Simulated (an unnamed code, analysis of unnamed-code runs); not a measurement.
# V_Cl in SrClF (P4/nmm), charge +1

Wanted: the geometry of V_Cl at charge +1 in SrClF (P4/nmm), and the states that it brings. We take a cell of 24 host atoms with 1 Cl taken out.

Main program and level: unnamed code; plane-wave PAW DFT, LDA; relaxation and single points of a defect supercell at fixed charge in a uniform background.

### Step 1. The starting structure

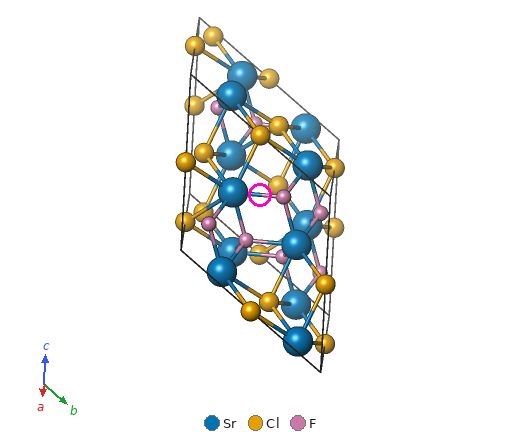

The starting structure, seen slightly off an axis (strontium blue, chlorine orange, fluorine pink). A ring marks the centre wherever it is empty. Some periodic images of atoms are drawn too.

The cell holds 23 atoms: 8 Sr, 7 Cl and 8 F. Its edges and angles: a = 8.860 Å, b = 8.860 Å, c = 8.860 Å, α = 126.1°, β = 126.1°, γ = 79.8°. It derives from SrClF (space group P4/nmm). Nearest the centre at fractional (0.322, 0.572, 0.250): Sr5 at 3.00 Å, Sr1 at 3.03 Å, Sr2 at 3.03 Å, Sr3 at 3.03 Å, Sr4 at 3.03 Å, F22 at 3.15 Å, F17 at 3.15 Å, F23 at 3.15 Å. The cell carries charge +1.

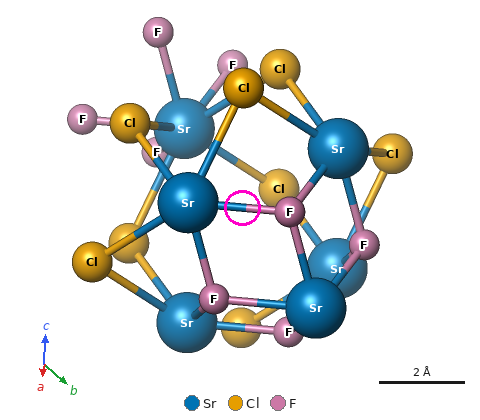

The atoms within 5 Å of the centre. A ring marks the centre wherever it is empty.

The host's dielectric constants go in as inputs: (3.08, 3.08, 3.02) for the electrons alone, (7.75, 7.75, 7.61) with the ions, computed on the host (DFPT, PBEsol, on the LDA cell), and a cell off the functional's own equilibrium shifts the ionic part.

The cell's shortest repeat is 8.0 Å.

### Step 2. Relaxing the atoms, LDA

Each atom starts 0.08 Å or so off its site in a random direction: a symmetric start keeps its symmetry, and would miss off-centre moves and Jahn–Teller distortions. Forces are taken at the zone centre alone. The cell holds 1 electron fewer than the neutral one, with a uniform background that keeps it neutral on the whole.

qp1.relax_smeared/input.yaml

```yaml
crystal:
  lattice:
    - [-4.01812889, 4.01812889, 6.79821378]
    - [4.01812889, -4.01812889, 6.79821378]
    - [4.01812889, 4.01812889, -6.79821378]
  atoms:
    - { symbol: Sr, position: [0.14902938, 0.39902938, 0.75] }
    - { symbol: Sr, position: [0.14902938, 0.89902938, 0.25] }
    - { symbol: Sr, position: [0.64902938, 0.39902938, 0.25] }
    - { symbol: Sr, position: [0.64902938, 0.89902938, 0.75] }
    - { symbol: Sr, position: [0.10097062, 0.35097062, 0.25] }
    - { symbol: Sr, position: [0.10097062, 0.85097062, 0.75] }
    - { symbol: Sr, position: [0.60097062, 0.35097062, 0.75] }
    - { symbol: Sr, position: [0.60097062, 0.85097062, 0.25] }
    - { symbol: Cl, position: [0.32194763, 0.07194763, 0.75] }
    - { symbol: Cl, position: [0.32194763, 0.57194763, 0.25] }
    - { symbol: Cl, position: [0.82194763, 0.07194763, 0.25] }
    - { symbol: Cl, position: [0.82194763, 0.57194763, 0.75] }
    - { symbol: Cl, position: [0.42805237, 0.17805237, 0.25] }
    - { symbol: Cl, position: [0.42805237, 0.67805237, 0.75] }
    - { symbol: Cl, position: [0.92805237, 0.17805237, 0.75] }
    - { symbol: Cl, position: [0.92805237, 0.67805237, 0.25] }
    - { symbol: F, position: [0.25, 0.25, 0.5] }
    - { symbol: F, position: [0.25, 0.75, 0.0] }
    - { symbol: F, position: [0.75, 0.25, 0.0] }
    - { symbol: F, position: [0.75, 0.75, 0.5] }
    - { symbol: F, position: [0.0, 0.0, 0.0] }
    - { symbol: F, position: [0.0, 0.5, 0.5] }
    - { symbol: F, position: [0.5, 0.0, 0.5] }
    - { symbol: F, position: [0.5, 0.5, 0.0] }
  supercell: [1, 1, 1]
  defects: [{ vacancy: 9 }]
total_charge: 1
basis:
  ecutwfc: 420
  xc_grid: 2
hamiltonian:
  xc: lda
kpoints:
  mp_grid: { grid: [1, 1, 1] }
scf:
  occupations: { method: fermi_dirac, width: 0.01 }
  max_iter: 100
output:
  forces: true
  charged_corrections: { epsilon: [3.08, 3.08, 3.02], static_epsilon: [7.75, 7.75, 7.61] }
relax:
  f_tol: 0.01
  max_steps: 80
  random_displacement: { amplitude: 0.08, seed: 7 }
checkpoint:
  write: "../qp1.relax_smeared.run"
  compress: false
  write_wavefunctions: true
  write_every: 100000
```

Launch:

```bash
$ dft run input.yaml --threads 4 --pin off --max-ram 7536MiB --backend cpu --events-out ev --progress --plain --runs-dir out
```

Numbers of over 12 decimals in the logs are rounded to 6 here.

The program printed:

```text
[... repeated set-up lines and file paths are left out, and long positions are rounded to six places ...]
Engine: dft, x86_64-unknown-linux-gnu
Pseudopotentials: kind: paw
Pseudopotential: Sr, paw, valence charge 10, recommended cutoff 420 eV (normal), Sr.paw
Pseudopotential: Cl, paw, valence charge 7, recommended cutoff 420 eV (normal), Cl.paw
Pseudopotential: F, paw, valence charge 7, recommended cutoff 420 eV (normal), F.paw
Functional definition: SPW92
  exchange = slater_x
  correlation = pw_c
Crystal: 23 atoms, lattice volume = 439.038 Å³
Basis set: ecut = 420 eV, 8603 PW (Γ), exchange–correlation on 120×120×120 points (8 copies of the dense FFT grid, shifted against one another)
Bands: 115, of which v1, the nominal top of the filled ones, is band 92 counted from 1 (91 counted from 0)
Symmetry: 1 space group operations
k-points: 1
Non-local potential: Sr, projectors of the file, l = 0: 3, l = 1: 2, l = 2: 2
Non-local potential: Cl, projectors of the file, l = 0: 2, l = 1: 2, l = 2: 2
Non-local potential: F, projectors of the file, l = 0: 2, l = 1: 2, l = 2: 1
PAW form: soft (Blöchl's): semilocal exchange-correlation on the pseudo side does not see the compensation charge
PAW frozen core: Sr, regenerated for the run's functional, and the local potential with it (the file was generated under x = pbe(κ = 0.804, μ = 0.219515), c = pbe(β = 0.066725))
PAW frozen core: Cl, regenerated for the run's functional, and the local potential with it (the file was generated under x = pbe(κ = 0.804, μ = 0.219515), c = pbe(β = 0.066725))
PAW frozen core: F, regenerated for the run's functional, and the local potential with it (the file was generated under x = pbe(κ = 0.804, μ = 0.219515), c = pbe(β = 0.066725))
PAW one-centre angular grid: Sr, 110 points (default); XC on 64 Gauss nodes
PAW one-centre angular grid: Cl, 110 points (default); XC on 64 Gauss nodes
PAW one-centre angular grid: F, 110 points (default); XC on 64 Gauss nodes
Initial density: superposition of atomic densities (neutral atoms scaled as one to the charged cell's electrons: chi_scale 0, normalization atom), corrected by the library's trained network
Initial wavefunctions: pseudopotential atomic-orbital guess
Functional: x = slater, c = lda
SCF iter   1: F=—  HF=-41275.006372 eV  |F-HF|=—  |Δ(HF+E_count)|=         —  Δρ=7.73e-3  dr2=8.38e-1  ethr=1.77e-3  ⟨swp⟩=11.0  Hψ=711  notcnv=0  defer=6
preconditioner: auto → Resta (q_TF=auto, 2.360 Å⁻¹)  ε∞=3.2  [insulator: Δε(μ)=4.183 eV  Ē_g=15.504 eV  σ=0.010 eV  W_gap=1.00  n_scr=88 (ndim 8)  ℏωp=23.0 eV  f_vac=0.020  D(μ)=0.00/eV (n_scr^D=0)  ε∞_Penn≈3.2]
SCF iter   2: F=—  HF=-41274.805455 eV  |F-HF|=—  |Δ(HF+E_count)|=   2.01e-1  Δρ=4.12e-3  dr2=2.66e-1  ethr=4.55e-4  ⟨swp⟩=3.0  Hψ=143  notcnv=0  defer=18
SCF iter   3: F=—  HF=-41274.737952 eV  |F-HF|=—  |Δ(HF+E_count)|=   6.75e-2  Δρ=3.37e-3  dr2=5.27e-2  ethr=1.44e-4  ⟨swp⟩=4.0  Hψ=182  notcnv=0  defer=18
SCF iter   4: F=—  HF=-41274.732535 eV  |F-HF|=—  |Δ(HF+E_count)|=   5.42e-3  Δρ=1.62e-3  dr2=1.03e-2  ethr=2.86e-5  ⟨swp⟩=3.0  Hψ=188  notcnv=0  defer=18
SCF iter   5: F=—  HF=-41274.733576 eV  |F-HF|=—  |Δ(HF+E_count)|=   1.04e-3  Δρ=2.41e-4  dr2=5.36e-4  ethr=5.58e-6  ⟨swp⟩=3.0  Hψ=186  notcnv=0  defer=18
SCF iter   6: F=—  HF=-41274.735081 eV  |F-HF|=—  |Δ(HF+E_count)|=   1.51e-3  Δρ=8.90e-5  dr2=4.84e-5  ethr=2.91e-7  ⟨swp⟩=3.0  Hψ=166  notcnv=0  defer=18
SCF iter   7: F=—  HF=-41274.735147 eV  |F-HF|=—  |Δ(HF+E_count)|=   6.54e-5  Δρ=7.36e-5  dr2=1.47e-5  ethr=2.63e-8  ⟨swp⟩=2.0  Hψ=182  notcnv=0  defer=18
SCF iter   8: F=-41274.735145 eV  HF=-41274.735146 eV  |F-HF|=5.29e-7  |Δ(HF+E_count)|=   1.21e-6  Δρ=2.42e-5  dr2=1.70e-6  ethr=1.36e-9  ⟨swp⟩=3.0  Hψ=484  notcnv=0
SCF 1 converged in 8 iterations: F = -41274.735145 eV  dr2 = 1.70e-6
  greatest PAW one-centre occupation: 0.987 electrons in one spin orbital (limit 2), on the Sr atom at site 3 (counted from 0), in its partial waves of l = 0
relax step   1: F+E_penalty+E_count = -41274.73514510 eV  Δ(F+E_penalty+E_count) = +0.000e0 eV  max|allowed force component| = 1.109e0 eV/Å  Δτ_max = 0.0000 Å  (8 SCF iters, dr2 threshold 2.50e-6 eV, accepted)
[... the SCF cycles and remarks between the steps are left out from here to the last step ...]
relax step   2: F+E_penalty+E_count = -41275.20850658 eV  Δ(F+E_penalty+E_count) = -4.734e-1 eV  max|allowed force component| = 1.048e0 eV/Å  Δτ_max = 0.1994 Å  (6 SCF iters, dr2 threshold 7.69e-5 eV, accepted)
relax step   3: F+E_penalty+E_count = -41275.46225971 eV  Δ(F+E_penalty+E_count) = -2.538e-1 eV  max|allowed force component| = 5.320e-2 eV/Å  Δτ_max = 0.0831 Å  (5 SCF iters, dr2 threshold 6.86e-5 eV, accepted)
relax step   4: F+E_penalty+E_count = -41275.46404834 eV  Δ(F+E_penalty+E_count) = -1.789e-3 eV  max|allowed force component| = 7.611e-3 eV/Å  Δτ_max = 0.0107 Å  (6 SCF iters, dr2 threshold 1.77e-7 eV, accepted)
iter 1 solved again at ethr=3.86e-11 eV; its pass at ethr=3.10e-3 eV (dr2=7.09e-8 eV) is discarded
SCF iter   1: F=—  HF=-41275.464048 eV  |F-HF|=—  |Δ(HF+E_count)|=         —  Δρ=2.88e-6  dr2=7.12e-8  ethr=3.86e-11  ⟨swp⟩=1.0  Hψ=322  notcnv=0  defer=14
SCF iter   2: F=-41275.464048 eV  HF=-41275.464048 eV  |F-HF|=4.44e-8  |Δ(HF+E_count)|=   4.07e-8  Δρ=1.76e-6  dr2=3.50e-8  ethr=3.86e-11  ⟨swp⟩=4.0  Hψ=293  notcnv=0
SCF 5 converged in 2 iterations: F = -41275.464048 eV  dr2 = 3.50e-8
relax step   5: F+E_penalty+E_count = -41275.46404834 eV  Δ(F+E_penalty+E_count) = -6.497e-9 eV  max|allowed force component| = 7.607e-3 eV/Å  Δτ_max = 0.0000 Å  (2 SCF iters, accepted)
NSCF: frozen V_eff on 1 k-points
the band table was solved once a step of the walk had ended and its energy, with any forces and stress, was formed, with the checks that follow a solve (590 applications of the Hamiltonian). They found nothing against the state; [...]
SCF converged after 2 iterations
Free energy (F): -41275.464048 eV
Harris-Foulkes:  -41275.464048 eV  (|F-HF|=4.44e-8)
Internal energy: -41275.464048 eV  (E = F + TS)
E sigma→0 (E₀):  -41275.464048 eV
Fermi energy:    7.118284 eV
--- Per-component energies (eV) ---
  E_band       = -945.218231
  E_kinetic    = 4746.342165
  E_local      = -12528.687433  (includes V_loc(G=0)·N_el)
  E_nonlocal   = 2465.059024
  E_hartree    = 4103.120135
  E_xc         = -2745.238409
  E_vxc        = -2962.019778  (∫ρ·V_xc dr)
  E_paw        = -26654.539144  (= ΣΔE_a)
  E_vpaw       = -872.166108  (= ΣTr[D̂ρ^β])
  E_aug_tail   = 0.016939  (compensation charges beyond the density's cutoff)
  E_ewald      = -10666.129864
  E_core_change = 4.592539  (= ΣΔE_core)
  E_smearing   = -0.000000  (= −TS)
  E_closure    = 0.000000  (closes the sum)
  E_deformation_potential = 14.963840  (in the stress; not in F)
  Σ components = -41275.464048   (vs F -41275.464048, Δ=0.00e0)
--- Forces (eV/Å), atoms counted from 1 ---
  atom   1  Sr     0.00040331     0.00145446    -0.00530616
  atom   2  Sr    -0.00108440    -0.00058221    -0.00365688
  atom   3  Sr     0.00031958    -0.00203197    -0.00383862
  atom   4  Sr    -0.00122017    -0.00060311    -0.00258835
  atom   5  Sr    -0.00079160     0.00022521     0.00648208
  atom   6  Sr     0.00216937    -0.00085630     0.00277722
  atom   7  Sr     0.00049000     0.00085265     0.00332445
  atom   8  Sr     0.00145744    -0.00045114    -0.00760496
  atom   9  Cl     0.00008326     0.00018753    -0.00202634
  atom  10  Cl    -0.00022129     0.00004185    -0.00332888
  atom  11  Cl     0.00068441    -0.00222702    -0.00132975
  atom  12  Cl    -0.00129553     0.00169709     0.00305804
  atom  13  Cl     0.00137523     0.00215708     0.00215867
  atom  14  Cl    -0.00113398    -0.00019371     0.00202208
  atom  15  Cl     0.00103308    -0.00085476     0.00287353
  atom  16  F     -0.00108982    -0.00038188    -0.00084879
  atom  17  F     -0.00112790     0.00451132    -0.00009873
  atom  18  F     -0.00156251    -0.00027403    -0.00068595
  atom  19  F     -0.00148497    -0.00298327     0.00259367
  atom  20  F      0.00007911     0.00063658     0.00030935
  atom  21  F      0.00109312     0.00077891    -0.00067440
  atom  22  F     -0.00210767    -0.00006351     0.00308859
  atom  23  F      0.00393674    -0.00103281     0.00334783
  max |Σ_I F_I| component: 4.77e-5 eV/Å
--- Charged-cell corrections in eV (Makov–Payne, q = +1.000 e, ε = [7.750, 7.750, 7.610]) ---
  F (periodic)     = -41275.464048  (uncorrected; the corrections below are reported, never added to it)
  E_corr1          = +0.354725  (monopole, q²α_M/2ε̄L, of the cell on which ε is isotropic)
  F Makov-Payne    = -41275.109323  (F + E_corr1; no measured alignment; for a localised charge, not one spread in a band: unchecked)
  no potential alignment in this run, which stands beside a crystal: run the host's input off dft write-host-input, and read the two finished runs by dft place-levels (neither reads a slab, a wire or a sheet, whose cell leaves a vacuum)
--- Band table (eV) ---
  k-point 0: bands = ["-26.7599", "-26.7194", "-26.6912", "-26.6911", [... 107 left out ...] "13.3302", "13.4612", "13.4669", "13.4670"]
--- Relaxed structure (5 steps of the walk, 5 accepted, 0 SCFs on fresh bases) ---
  F+E_penalty+E_count = -41275.46404834 eV   max|allowed force component| = 7.607e-3 eV/Å
  atoms:
    - { symbol: Sr, position: [0.141572, 0.393553, 0.736562] }
    - { symbol: Sr, position: [0.141581, 0.906218, 0.249282] }
    - { symbol: Sr, position: [0.654277, 0.393495, 0.249331] }
    - { symbol: Sr, position: [0.654243, 0.906195, 0.762012] }
    - { symbol: Sr, position: [0.094802, 0.346773, 0.249188] }
    - { symbol: Sr, position: [0.098715, 0.850627, 0.749223] }
    - { symbol: Sr, position: [0.598672, 0.350583, 0.749206] }
    - { symbol: Sr, position: [0.599869, 0.851707, 0.249258] }
    - { symbol: Cl, position: [0.320118, 0.072077, 0.749247] }
    - { symbol: Cl, position: [0.817782, 0.069730, 0.249282] }
    - { symbol: Cl, position: [0.820287, 0.572025, 0.749407] }
    - { symbol: Cl, position: [0.420465, 0.190855, 0.249258] }
    - { symbol: Cl, position: [0.420474, 0.672386, 0.730744] }
    - { symbol: Cl, position: [0.938833, 0.190787, 0.767542] }
    - { symbol: Cl, position: [0.938820, 0.672465, 0.249241] }
    - { symbol: F, position: [0.248365, 0.250121, 0.499488] }
    - { symbol: F, position: [0.250199, 0.745124, 0.006311] }
    - { symbol: F, position: [0.747903, 0.250112, -0.000933] }
    - { symbol: F, position: [0.735938, 0.745000, 0.492218] }
    - { symbol: F, position: [-0.001894, -0.000149, -0.000983] }
    - { symbol: F, position: [-0.001870, 0.500282, 0.499411] }
    - { symbol: F, position: [0.493037, -0.012202, 0.492098] }
    - { symbol: F, position: [0.493060, 0.502069, 0.006393] }
```

The job ended after 4.2 s (4 threads of AMD EPYC 9R14 (Zen 4), shared host; peak memory 0.56 GiB).

The steps of the relaxation:

```tsv
step	energy less that of the first step (eV)	largest force component (eV/Å)
1	0.0000	1.1092
2	-0.4734	1.0476
3	-0.7271	0.0532
4	-0.7289	0.0076
5	-0.7289	0.0076
```

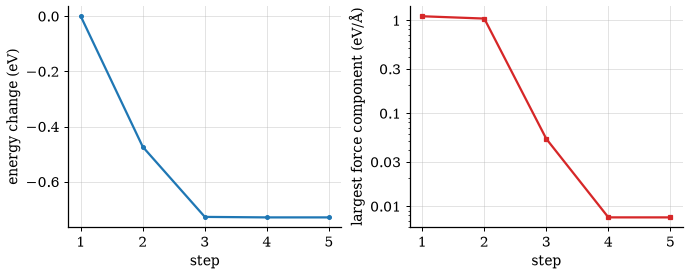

Energy and largest force along the relaxation.

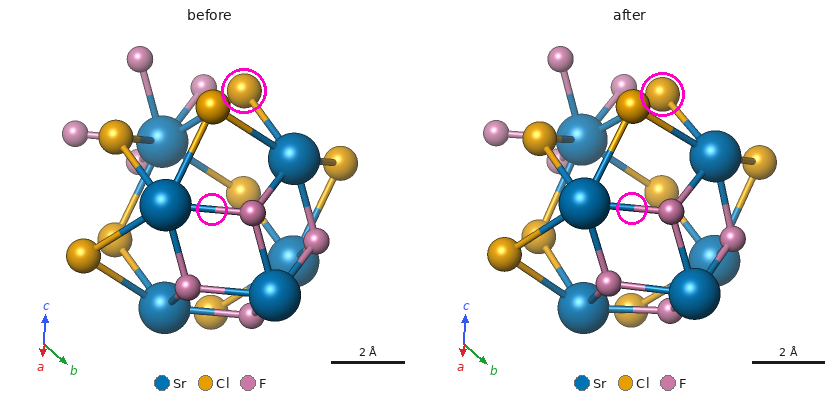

Before and after: the atoms that start within 5 Å of the centre. Cl13, which moves most, is ringed if it is among them. A ring with no atom in it marks the empty centre.

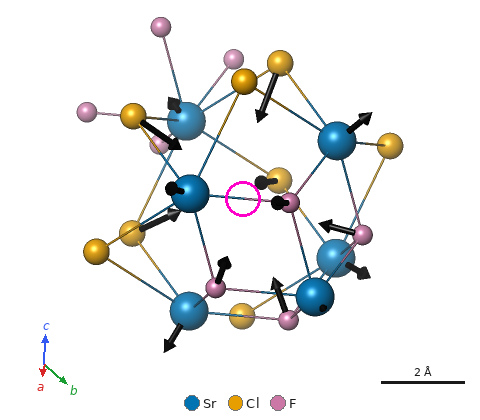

Displacements in the relaxation from the typed sites near the centre, exaggerated, the mean shift taken out; the longest in the cell stands for 0.12 Å. A ring marks the centre wherever it is empty.

The atoms that moved most (Å, from the sites as typed, ahead of the random displacement, the mean shift of all atoms taken out):

```tsv
atom	dx	dy	dz	length
Cl13	-0.074	-0.074	0.054	0.118
Cl12	0.074	-0.074	0.053	0.118
Cl14	0.074	0.073	0.054	0.117
Cl15	-0.074	0.073	0.053	0.117
F22	-0.058	0.000	-0.064	0.086
F23	0.057	0.000	-0.064	0.085
F19	0.000	-0.057	-0.064	0.085
F17	0.000	0.057	-0.062	0.084
```

The relaxed structure:

```xyz
23
Lattice="-4.0181 4.0181 6.7982 4.0181 -4.0181 6.7982 4.0181 4.0181 -6.7982" Properties=species:S:1:pos:R:3 pbc="T T T"
Sr    3.9721    1.9471   -1.3694
Sr    4.0741   -2.0708    5.4285
Sr   -0.0460    2.0497    5.4280
Sr    4.0742    2.0495    5.4279
Sr    2.0137   -0.0112    1.3079
Sr    6.0318   -0.0108    1.3605
Sr    2.0136    4.0073    1.3600
Sr    2.0135   -0.0104    8.1736
Cl    2.0139    4.0072   -2.4273
Cl   -2.0041    4.0074    4.3388
Cl    2.0137    4.0088    4.3706
Cl    0.0790    1.9242    2.4614
Cl    3.9484    1.9240    2.4617
Cl    0.0783    6.0898    2.4615
Cl   -0.0688    2.0717    9.2595
F     2.0141    2.0000   -0.0068
F     2.0140   -1.9633    6.7235
F    -2.0039    1.9964    6.7911
F     2.0142    1.9414    6.7215
F     0.0031   -0.0110   -0.0072
F     4.0244   -0.0110   -0.0068
F    -0.0528    4.0074   -0.0766
F     0.0619   -0.0105    6.7216
```

The largest force component ends at 0.0076 eV/Å, within the tolerance of 0.01 eV/Å. The energy fell by 0.73 eV, counted from the randomly displaced start.

Neighbours of the ideal centre at the end:

```tsv
atom	distance (Å)
F19	3.044
F23	3.048
F22	3.053
F17	3.059
Sr5	3.069
Sr3	3.087
Sr4	3.093
Sr1	3.101
Sr2	3.108
```

[end of part 1 of 2]

[Logs are printed without paths, hosts, clocks, repeated set-up lines and the standing remarks that a program may print on its own settings, such as how far it seeks lower states.]

[Hosts, paths, dates, database ids (printed as entryN), source tags and the programs' standing remarks are cut or masked in the printed files.]

[A defect's name tells the site on which it was built; relaxed atoms can leave that site.]

[For some hosts the program warned that the k-mesh of the response run may be too coarse for force constants and the static dielectric constant; such warnings are not shown here.]
